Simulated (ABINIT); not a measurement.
**Run report: In, geometry relaxation (part 1 of 3)**

- system: In (P6₃/mmc, 2 atoms in the cell)
- method: Kohn-Sham DFT of a periodic cell, r2SCAN, JTH PAW PBE v2.0, no spin polarisation (ABINIT 10.8.3)

The structure derives from a Materials Project entry.

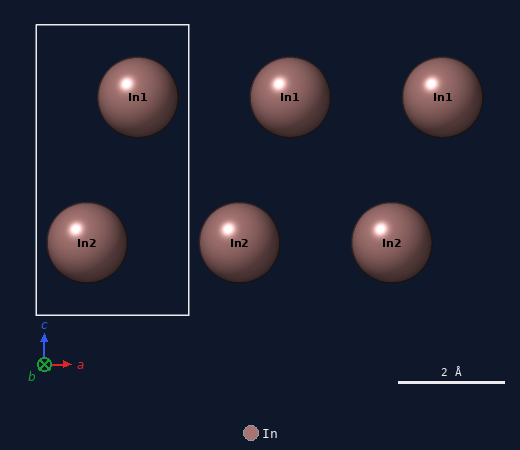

**Figure 1.** The structure as given in the input (spheres-only view of the cell of the calculation, repeated 3 × 1 × 1, along the b axis; atoms are numbered from 1 in the order of the input). An atom can appear more than once, as a periodic image.

**Results in brief**

| quantity | value |
| --- | --- |
| outcome | converged |
| space group (tolerance 0.01 Å) | P6₃/mmc (194) |
| electrons treated | 26 |
| free energy | −2120.8211 eV |
| Fermi energy | 5.977 eV |
| gap on the k-point mesh | none (metallic) |
| pressure | 0.01 GPa |
| final volume | 52.59 Å³ |
| largest force (length of the vector) at the end | under 0.001 eV/Å |
| final cell | a = 3.318 Å, b = 3.318 Å, c = 5.515 Å, α = 90.00°, β = 90.00°, γ = 120.00° |
| hardware | 1 thread of Intel Xeon @ 2.50GHz (Skylake/Cascade Lake), 32 GiB of memory available, shared host |
| wall time | 5.1 min |
| peak memory | 0.17 GiB |

**The input**
```
# Pseudopotentials
pp_dirpath "./"
pseudos "In.GGA_PBE-JTH.xml"

# Structure
acell 3*1.0
rprim
     6.3031527308     0.0000000000     0.0000000000
    -3.1515763654     5.4586903889     0.0000000000
     0.0000000000     0.0000000000    10.4107713002
ntypat 1
znucl 49
natom 2
typat 1 1
xred
     0.6666666667     0.3333333333     0.7500000000
     0.3333333333     0.6666666667     0.2500000000
chkprim 0
chksymtnons 0
tolsym 1.0e-6

# Plane-wave basis
ecut 26.0
pawecutdg 48.0

# k points
kptopt 1
ngkpt 5 5 3
nshiftk 1
shiftk 0.0 0.0 0.0

# Exchange and correlation
ixc -497498
usekden 1
pawxcdev 0

# Bands and occupations
nband 17
occopt 3
tsmear 0.00183747

# SCF cycle
nstep 100
tolvrs 1.0e-7

# Output
iomode 3
prtwf 0
prtden 0
prteig 0
prtebands 0
enunit 2
prtvol 2

# Relaxation
ionmov 22
ntime 60
tolmxf 5.0e-5
optcell 2
dilatmx 1.08
ecutsm 0.5
```

Run as:
```bash
abinit run.abi > log 2>&1
```

**Log**
```
.Version 10.8.3 of ABINIT
 Symmetries : space group P6_3/m m c (#194); Bravais hP (primitive hexag.)
================================================================================
 Values of the parameters that define the memory need of the present run
     intxc =       0    ionmov =      22      iscf =      17    lmnmax =      18
     lnmax =       6     mgfft =      54  mpssoang =       3    mqgrid =    3507
     natom =       2  nloc_mem =       2    nspden =       1   nspinor =       1
    nsppol =       1      nsym =      24    n1xccc =       1    ntypat =       1
    occopt =       3   xclevel =       2
       mpw =        2862          nfft =       55296          nkpt =          10
 PAW method is used; the additional fine FFT grid is defined by:
   mgfftf=        72    nfftf =    145800
================================================================================
================================================================================

--------------------------------------------------------------------------------
------------- Echo of variables that govern the present computation ------------
--------------------------------------------------------------------------------
 -outvars: echo values of preprocessed input variables --------
            acell      1.0000000000E+00  1.0000000000E+00  1.0000000000E+00 Bohr
              amu      1.14820000E+02
          chkprim           0
      chksymtnons           0
          dilatmx      1.08000000E+00
             ecut      2.60000000E+01 Hartree
           ecutsm      5.00000000E-01 Hartree
           enunit           2
           ionmov          22
              ixc     -497498
         kptrlatt        5    0    0      0    5    0      0    0    3
          kptrlen      3.12323139E+01
            natom           2
            nband          17
            ngfft          32      32      54
          ngfftdg          45      45      72
             nkpt          10
            nstep         100
             nsym          24
            ntime          60
           ntypat           1
           occopt           3
          optcell           2
        pawecutdg      4.80000000E+01 Hartree
         pawxcdev           0
           prtden           0
        prtebands           0
           prteig           0
          prtkden           1
           prtvol           2
            prtwf           0
            rprim      6.3031527308E+00  0.0000000000E+00  0.0000000000E+00
                      -3.1515763654E+00  5.4586903889E+00  0.0000000000E+00
                       0.0000000000E+00  0.0000000000E+00  1.0410771300E+01
          spgroup         194
           tolsym      1.00000000E-06
           tolvrs      1.00000000E-07
           tsmear      1.83747000E-03 Hartree
            typat      1  1
          usekden           1
           useylm           1
           xangst      1.6677423899E+00  9.6287151774E-01  4.1318571872E+00
                      -4.0362251250E-17  1.9257430355E+00  1.3772857291E+00
            xcart      3.1515763654E+00  1.8195634630E+00  7.8080784752E+00
                      -7.6273600687E-17  3.6391269259E+00  2.6026928251E+00
             xred      6.6666666667E-01  3.3333333333E-01  7.5000000000E-01
                       3.3333333333E-01  6.6666666667E-01  2.5000000000E-01
            znucl       49.00000

================================================================================

 chkinp: Checking input parameters for consistency.

================================================================================
== DATASET  1 ==================================================================

--- !DatasetInfo
iteration_state: {dtset: 1, }
dimensions: {natom: 2, nkpt: 10, mband: 17, nsppol: 1, nspinor: 1, nspden: 1, mpw: 2862, }
cutoff_energies: {ecut:  26.0, pawecutdg:  48.0, }
electrons: {nelect:   2.60000000E+01, charge:   0.00000000E+00, occopt:   3.00000000E+00, tsmear:   1.83747000E-03, }
meta: {optdriver: 0, ionmov: 22, optcell: 2, iscf: 17, paral_kgb: 0, }
...

 Real(R)+Recip(G) space primitive vectors, cartesian coordinates (Bohr,Bohr^-1):
 R(1)=  6.3031527  0.0000000  0.0000000  G(1)=  0.1586508  0.0915971  0.0000000
 R(2)= -3.1515764  5.4586904  0.0000000  G(2)=  0.0000000  0.1831941  0.0000000
 R(3)=  0.0000000  0.0000000 10.4107713  G(3)=  0.0000000  0.0000000  0.0960544
 Unit cell volume ucvol=  3.5820298E+02 bohr^3
 Angles (23,13,12)=  9.00000000E+01  9.00000000E+01  1.20000000E+02 degrees

 Coarse grid specifications (used for wave-functions):

 getcut: wavevector=  0.0000  0.0000  0.0000  ngfft=  32  32  54
         ecut(hartree)=     30.326   => boxcut(ratio)=   2.04794

 Fine grid specifications (used for densities):

 getcut: wavevector=  0.0000  0.0000  0.0000  ngfft=  45  45  72
         ecut(hartree)=     55.987   => boxcut(ratio)=   2.05324

--- Pseudopotential description ------------------------------------------------
- pspini: atom type   1  psp file is ./In.GGA_PBE-JTH.xml
 Pseudopotential format is: paw10
 basis_size (lnmax)=  6 (lmn_size= 18), orbitals=   0   0   1   1   2   2
 Spheres core radius: rc_sph= 2.50644782
 Shapefunction is BESSEL type: shapef(r,l)=aa(1,l)*jl(q(1,l)*r)+aa(2,l)*jl(q(2,l)*r)
 Radius for shape functions =  1.40569481
 Compensation charge density is not taken into account in XC energy/potential

   1.33365723E+03                                ecore*ucvol(ha*bohr**3)
--------------------------------------------------------------------------------

================================================================================

=== [ionmov=22] Limited-memory Broyden-Fletcher-Goldfarb-Shanno method
================================================================================

--- Iteration: ( 1/60) Internal Cycle: (1/1)
--------------------------------------------------------------------------------

---SELF-CONSISTENT-FIELD CONVERGENCE--------------------------------------------

--- !BeginCycle
iteration_state: {dtset: 1, itime: 1, icycle: 1, }
solver: {iscf: 17, nstep: 100, nline: 4, wfoptalg: 10, }
tolerances: {tolvrs: 1.00E-07, }
...

     iter   Etot(hartree)      deltaE(h)  residm     nres2
 ETOT  1  -78.148704263568    -7.815E+01 1.202E-01 3.107E+00
 ETOT  2  -77.939111626454     2.096E-01 9.733E-03 2.972E+00
 ETOT  3  -77.938648817769     4.628E-04 1.995E-03 1.039E+00
 ETOT  4  -77.938689364800    -4.055E-05 4.233E-04 2.654E-02
 ETOT  5  -77.938692163372    -2.799E-06 3.135E-04 1.289E-03
 ETOT  6  -77.938694388231    -2.225E-06 1.491E-04 7.138E-05
 ETOT  7  -77.938694401294    -1.306E-08 2.187E-04 3.526E-06
 ETOT  8  -77.938694399258     2.036E-09 5.905E-05 1.796E-07
 ETOT  9  -77.938694400143    -8.854E-10 8.762E-05 7.721E-09

 At SCF step    9       nres2   =  7.72E-09 < tolvrs=  1.00E-07 =>converged.

Result for kinetic energy density :

--------------------------------------------------------------------------------
 Total kinetic energy density [Ha/Bohr^3]
)     Maximum=    1.0952E+00  at reduced coord.    0.7333    0.4444    0.7778
)     Minimum=    2.4179E-03  at reduced coord.    0.3333    0.6667    0.2500
   Integrated=    2.7917E+01
--------------------------------------------------------------------------------

 Cartesian components of stress tensor (hartree/bohr^3)
  sigma(1 1)=  2.11653076E-05  sigma(3 2)=  0.00000000E+00
  sigma(2 2)=  2.11653072E-05  sigma(3 1)=  0.00000000E+00
  sigma(3 3)= -7.35198549E-07  sigma(2 1)=  0.00000000E+00

--- !ResultsGS
iteration_state: {dtset: 1, itime: 1, icycle: 1, }
comment   : Summary of ground state results
lattice_vectors:
- [  6.3031527,   0.0000000,   0.0000000, ]
- [ -3.1515764,   5.4586904,   0.0000000, ]
- [  0.0000000,   0.0000000,  10.4107713, ]
lattice_lengths: [   6.30315,    6.30315,   10.41077, ]
lattice_angles: [ 90.000,  90.000, 120.000, ] # degrees, (23, 13, 12)
lattice_volume:   3.5820298E+02
convergence: {deltae: -8.854E-10, res2:  7.721E-09, residm:  8.762E-05, diffor: null, }
etotal    :  -7.79386944E+01
entropy   :   0.00000000E+00
fermie    :   2.16063199E-01
cartesian_stress_tensor: # hartree/bohr^3
- [  2.11653076E-05,   0.00000000E+00,   0.00000000E+00, ]
- [  0.00000000E+00,   2.11653072E-05,   0.00000000E+00, ]
- [  0.00000000E+00,   0.00000000E+00,  -7.35198549E-07, ]
pressure_GPa:  -4.0793E-01
xred      :
- [  6.6667E-01,   3.3333E-01,   7.5000E-01, In]
- [  3.3333E-01,   6.6667E-01,   2.5000E-01, In]
cartesian_forces: # hartree/bohr
- [  8.54380447E-28,  -2.26907319E-27,  -0.00000000E+00, ]
- [ -8.54380447E-28,   2.26907319E-27,  -0.00000000E+00, ]
force_length_stats: {min:   2.42459463E-27, max:   2.42459463E-27, mean:   2.42459463E-27, }
...

 Integrated electronic density in atomic spheres:
 ------------------------------------------------
 Atom  Sphere_radius  Integrated_density
    1        2.50645         11.09963050
    2        2.50645         11.09963050

---OUTPUT-----------------------------------------------------------------------

 Cartesian coordinates (xcart) [bohr]
  3.15157636540000E+00  1.81956346296667E+00  7.80807847515000E+00
 -7.62736006872563E-17  3.63912692593333E+00  2.60269282505000E+00
 Reduced coordinates (xred)
  6.66666666666666E-01  3.33333333333333E-01  7.50000000000000E-01
  3.33333333333333E-01  6.66666666666666E-01  2.50000000000000E-01
 Cartesian forces (fcart) [Ha/bohr]; max,rms= 2.26907E-27 1.39984E-27 (free atoms)
  8.54380446787186E-28 -2.26907319229845E-27 -0.00000000000000E+00
 -8.54380446787186E-28  2.26907319229845E-27 -0.00000000000000E+00
 Gradient of E wrt nuclear positions in reduced coordinates (gred)
 -5.38529044630877E-27  1.50788132496646E-26 -0.00000000000000E+00
  5.38529044630877E-27 -1.50788132496646E-26 -0.00000000000000E+00
 Scale of Primitive Cell (acell) [bohr]
  1.00000000000000E+00  1.00000000000000E+00  1.00000000000000E+00
 Real space primitive translations (rprimd) [bohr]
  6.30315273080000E+00  0.00000000000000E+00  0.00000000000000E+00
 -3.15157636540000E+00  5.45869038890000E+00  0.00000000000000E+00
  0.00000000000000E+00  0.00000000000000E+00  1.04107713002000E+01
 Unitary Cell Volume (ucvol) [Bohr^3]=  3.58202983693273E+02
 Angles (23,13,12)= [degrees]
  9.00000000000000E+01  9.00000000000000E+01  1.19999999999573E+02
 Lengths [Bohr]
  6.30315273080000E+00  6.30315273088136E+00  1.04107713002000E+01
 Stress tensor in cartesian coordinates (strten) [Ha/bohr^3]
  2.11653075580208E-05  0.00000000000000E+00  0.00000000000000E+00
  0.00000000000000E+00  2.11653071995332E-05  0.00000000000000E+00
  0.00000000000000E+00  0.00000000000000E+00 -7.35198548948088E-07
 Total energy (etotal) [Ha]= -7.79386944001433E+01

--- Iteration: ( 2/60) Internal Cycle: (1/1)
--------------------------------------------------------------------------------

---SELF-CONSISTENT-FIELD CONVERGENCE--------------------------------------------

--- !BeginCycle
iteration_state: {dtset: 1, itime: 2, icycle: 1, }
solver: {iscf: 17, nstep: 100, nline: 4, wfoptalg: 10, }
tolerances: {tolvrs: 1.00E-07, }
...

     iter   Etot(hartree)      deltaE(h)  residm     nres2
 ETOT  1  -77.938753792971    -7.794E+01 3.430E-04 2.571E-02
 ETOT  2  -77.938699263541     5.453E-05 9.242E-06 2.034E-03
 ETOT  3  -77.938702676558    -3.413E-06 2.461E-06 6.028E-04
 ETOT  4  -77.938703498659    -8.221E-07 3.138E-06 5.015E-06
 ETOT  5  -77.938703534040    -3.538E-08 9.358E-07 6.685E-07
 ETOT  6  -77.938703539208    -5.168E-09 1.088E-06 3.512E-08

 At SCF step    6       nres2   =  3.51E-08 < tolvrs=  1.00E-07 =>converged.

Result for kinetic energy density :

--------------------------------------------------------------------------------
 Total kinetic energy density [Ha/Bohr^3]
)     Maximum=    1.0951E+00  at reduced coord.    0.7333    0.4444    0.7778
)     Minimum=    2.4215E-03  at reduced coord.    0.3333    0.6667    0.2500
   Integrated=    2.7918E+01
--------------------------------------------------------------------------------

 Cartesian components of stress tensor (hartree/bohr^3)
  sigma(1 1)=  1.88704409E-05  sigma(3 2)=  0.00000000E+00
  sigma(2 2)=  1.88704405E-05  sigma(3 1)=  0.00000000E+00
  sigma(3 3)= -7.46783818E-07  sigma(2 1)=  0.00000000E+00

--- !ResultsGS
iteration_state: {dtset: 1, itime: 2, icycle: 1, }
comment   : Summary of ground state results
lattice_vectors:
- [  6.2991505,   0.0000000,   0.0000000, ]
- [ -3.1495752,   5.4552243,   0.0000000, ]
- [  0.0000000,   0.0000000,  10.4110009, ]
lattice_lengths: [   6.29915,    6.29915,   10.41100, ]
lattice_angles: [ 90.000,  90.000, 120.000, ] # degrees, (23, 13, 12)
lattice_volume:   3.5775613E+02
convergence: {deltae: -5.168E-09, res2:  3.512E-08, residm:  1.088E-06, diffor: null, }
etotal    :  -7.79387035E+01
entropy   :   0.00000000E+00
fermie    :   2.16544703E-01
cartesian_stress_tensor: # hartree/bohr^3
- [  1.88704409E-05,   0.00000000E+00,   0.00000000E+00, ]
- [  0.00000000E+00,   1.88704405E-05,   0.00000000E+00, ]
- [  0.00000000E+00,   0.00000000E+00,  -7.46783818E-07, ]
pressure_GPa:  -3.6280E-01
xred      :
- [  6.6667E-01,   3.3333E-01,   7.5000E-01, In]
- [  3.3333E-01,   6.6667E-01,   2.5000E-01, In]
cartesian_forces: # hartree/bohr
- [  1.28238493E-28,  -1.23397548E-28,  -0.00000000E+00, ]
- [ -1.28238493E-28,   1.23397548E-28,  -0.00000000E+00, ]
force_length_stats: {min:   1.77966474E-28, max:   1.77966474E-28, mean:   1.77966474E-28, }
...

 Integrated electronic density in atomic spheres:
 ------------------------------------------------
 Atom  Sphere_radius  Integrated_density
    1        2.50645         11.10117422
    2        2.50645         11.10117422
```
